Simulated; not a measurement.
**Energy of In₂O₃ along a strain of the cell**

System: In₂O₃ (R-3c, 10 atoms in the cell).
Method: DFT PBE, scalar-relativistic, plane waves, PAW, no spin polarisation.

The 7 runs differ only in the geometry, by a strain of the cell at fixed fractional positions. Against run 4, the strain is εzz = η. The structure derives from an entry of the Crystallography Open Database.

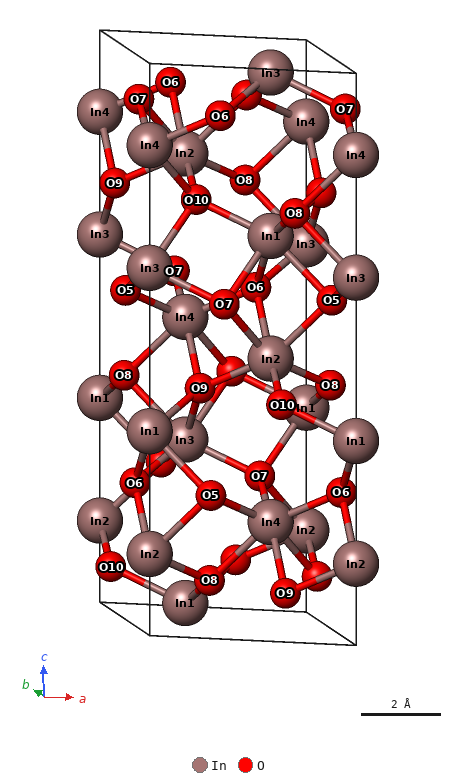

Figure 1. The structure of run 4 (ball-and-stick view of the cell 3 times as large as that of the calculation, set on its symmetry axes, seen slightly off an axis; atoms are numbered from 1 in the order of the input).

**Input of run 4**
```yaml
crystal:
  lattice:
    - [2.7411, 1.5825748229, 4.9184289519]
    - [-2.7411, 1.5825748229, 4.9184289519]
    - [0.0, -3.1651496457, 4.9184289519]
  atoms:
    - { symbol: In, position: [0.357202137, 0.357202137, 0.357202137] }
    - { symbol: In, position: [0.142797863, 0.142797863, 0.142797863] }
    - { symbol: In, position: [0.642797863, 0.642797863, 0.642797863] }
    - { symbol: In, position: [0.857202137, 0.857202137, 0.857202137] }
    - { symbol: O, position: [0.5465056545, 0.9534943455, 0.25] }
    - { symbol: O, position: [0.25, 0.5465056545, 0.9534943455] }
    - { symbol: O, position: [0.9534943455, 0.25, 0.5465056545] }
    - { symbol: O, position: [0.4534943455, 0.0465056545, 0.75] }
    - { symbol: O, position: [0.75, 0.4534943455, 0.0465056545] }
    - { symbol: O, position: [0.0465056545, 0.75, 0.4534943455] }
basis:
  ecutwfc: 520.0
kpoints:
  mp_grid: { grid: [6, 6, 6] }
hamiltonian:
  xc: pbe
scf:
  occupations: { method: gaussian, width: 0.05 }
output:
  forces: true
  stress: true
  eigenvalues: true
```

Command:
```bash
dft run input.yaml --threads 2 --pin off --max-ram 4096MiB --backend cpu --events-out ev --progress --plain --runs-dir out
```

Run 3 differs from it as follows:
```diff
-    - [2.7411, 1.5825748229, 4.9184289519]
-    - [-2.7411, 1.5825748229, 4.9184289519]
-    - [0.0, -3.1651496457, 4.9184289519]
+    - [2.7411, 1.5825748229, 4.8364666667]
+    - [-2.7411, 1.5825748229, 4.8364666667]
+    - [0.0, -3.1651496457, 4.8364666667]
```

**Results, with one run withheld**

```tsv
run	strain parameter η (%)	free energy per atom, from the lowest run given (meV)	pressure (GPa)	gap on the mesh (eV)
1	−5.0002	43.43	15.33	1.49
2	−3.3336	23.04	11.90	1.41
3	−1.6664	?	?	?
4	0.0000	1.81	5.91	1.20
5	1.6666	0.00	3.31	1.08
6	3.3331	3.47	0.94	0.95
7	5.0003	11.81	−1.21	0.82
```

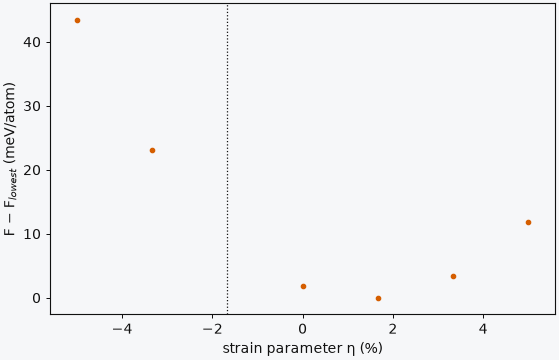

Figure 2. Free energy per atom of the runs given; the dotted line marks run 3.

What should run 3 give?

A cubic polynomial in the coordinate, fitted to the 6 runs given, misses them by at most 0.02 meV per atom. With x = η − 0.2777, it reads F = 1.1095 − 2.1834 x + 1.019 x² − 0.016351 x³ (meV per atom). At run 3 it gives 9.33 meV per atom, and the run itself gives 9.33. The fit has its minimum at η = 1.3782 %. The gap on the mesh goes, without turning, from 1.49 eV in run 1 to 0.82 eV in run 7; run 3 has 1.31 eV. These are gaps of this functional on this mesh, which can miss the band edges; they aren't the measured gap.

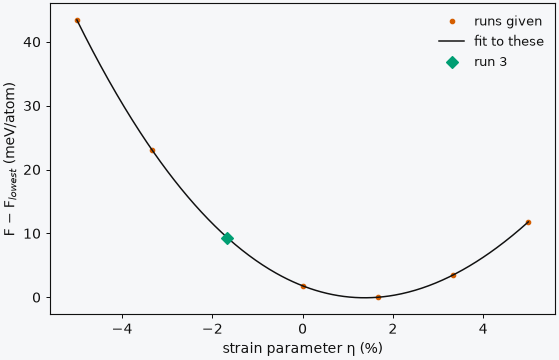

Figure 3. The fit and the withheld run.

**Output, shortened to warnings, some set-up lines, iterations and results (run 3)**
```
Basis set: ecut = 520 eV, 3359 PW (Γ), exchange–correlation on 90×90×90 points (8 copies of the dense FFT grid, shifted against one another)
Symmetry: 12 space group operations
k-points: 32 of 216
Initial density: superposition of atomic densities (neutral atoms: chi_scale 0, normalization atom), corrected by the library's trained network
[...]
SCF iter   1: F=—  HF=-25796.332904 eV  |F-HF|=—  |Δ(HF+E_count)|=         —  Δρ=1.30e-3  dr2=4.96e-4  ethr=1.77e-3  ⟨swp⟩=6.2  Hψ=7236  notcnv=0  defer=21
SCF iter   2: F=—  HF=-25796.333637 eV  |F-HF|=—  |Δ(HF+E_count)|=   7.33e-4  Δρ=7.08e-4  dr2=1.22e-4  ethr=5.63e-7  ⟨swp⟩=2.6  Hψ=3691  notcnv=0  defer=72
SCF iter   3: F=—  HF=-25796.334007 eV  |F-HF|=—  |Δ(HF+E_count)|=   3.71e-4  Δρ=2.54e-4  dr2=6.75e-5  ethr=1.39e-7  ⟨swp⟩=2.0  Hψ=2985  notcnv=0  defer=20
SCF iter   4: F=—  HF=-25796.334078 eV  |F-HF|=—  |Δ(HF+E_count)|=   7.07e-5  Δρ=5.59e-5  dr2=3.90e-6  ethr=7.68e-8  ⟨swp⟩=2.0  Hψ=2146  notcnv=0  defer=20
SCF iter   5: F=—  HF=-25796.334079 eV  |F-HF|=—  |Δ(HF+E_count)|=   1.24e-6  Δρ=3.17e-5  dr2=1.13e-6  ethr=4.43e-9  ⟨swp⟩=2.2  Hψ=2898  notcnv=0  defer=20
SCF iter   6: F=—  HF=-25796.334079 eV  |F-HF|=—  |Δ(HF+E_count)|=   9.09e-8  Δρ=1.39e-5  dr2=2.29e-7  ethr=1.28e-9  ⟨swp⟩=2.6  Hψ=2507  notcnv=0  defer=20
SCF iter   7: F=-25796.334079 eV  HF=-25796.334079 eV  |F-HF|=2.57e-8  |Δ(HF+E_count)|=   2.78e-8  Δρ=5.02e-6  dr2=3.25e-8  ethr=1.14e-10  ⟨swp⟩=8.2  Hψ=5928  notcnv=0
SCF 1 converged in 7 iterations: F = -25796.334079 eV  dr2 = 3.25e-8
SCF converged after 7 iterations
Free energy (F): -25796.334079 eV
Harris-Foulkes:  -25796.334079 eV  (|F-HF|=2.57e-8)
Internal energy: -25796.334079 eV  (E = F + TS)
E sigma→0 (E₀):  -25796.334079 eV
Fermi energy:    9.683496 eV
--- Per-component energies (eV) ---
  E_band       = 43.490852
  E_kinetic    = 2036.895323
  E_local      = -5862.047397  (includes V_loc(G=0)·N_el)
  E_nonlocal   = 1775.415394
  E_hartree    = 2258.003292
  E_xc         = -1298.895611
  E_vxc        = -957.432414  (∫ρ·V_xc dr)
  E_paw        = -17593.481861  (= ΣΔE_a)
  E_vpaw       = -1465.351434  (= ΣTr[D̂ρ^β])
  E_aug_tail   = 0.004557  (compensation charges beyond the density's cutoff)
  E_ewald      = -7112.227775
  E_smearing   = -0.000000  (= −TS)
  E_closure    = -0.000000  (closes the sum)
  Σ components = -25796.334079   (vs F -25796.334079, Δ=0.00e0)
--- Forces (eV/Å), atoms counted from 1 ---
  atom   1  In    -0.00000000     0.00000000     0.09409748
  atom   2  In    -0.00000000    -0.00000000    -0.09409748
  atom   3  In     0.00000000    -0.00000000    -0.09409748
  atom   4  In     0.00000000     0.00000000     0.09409748
  atom   5  O     -0.00543354    -0.00000000    -0.00000000
  atom   6  O      0.00271677    -0.00470558     0.00000000
  atom   7  O      0.00271677     0.00470558    -0.00000000
  atom   8  O      0.00543354    -0.00000000     0.00000000
  atom   9  O     -0.00271677     0.00470558    -0.00000000
  atom  10  O     -0.00271677    -0.00470558     0.00000000
  max |Σ_I F_I| component: 2.66e-17 eV/Å
--- Stress (GPa, compression-positive) ---
        9.191267       0.000000      -0.000000
        0.000000       9.191267      -0.000000
       -0.000000      -0.000000       7.909039
  P = ⅓ Tr σ = 8.7639 GPa (87.639 kbar)
```

Time and hardware: 7 timed runs behind this (PBE single point; inputs of 10 atoms) took 7.7 to 9.6 s of wall time each (median 8 s), on 2 threads of Intel Xeon Platinum 8375C (Ice Lake). The hosts were shared with other jobs. The program was a development build.
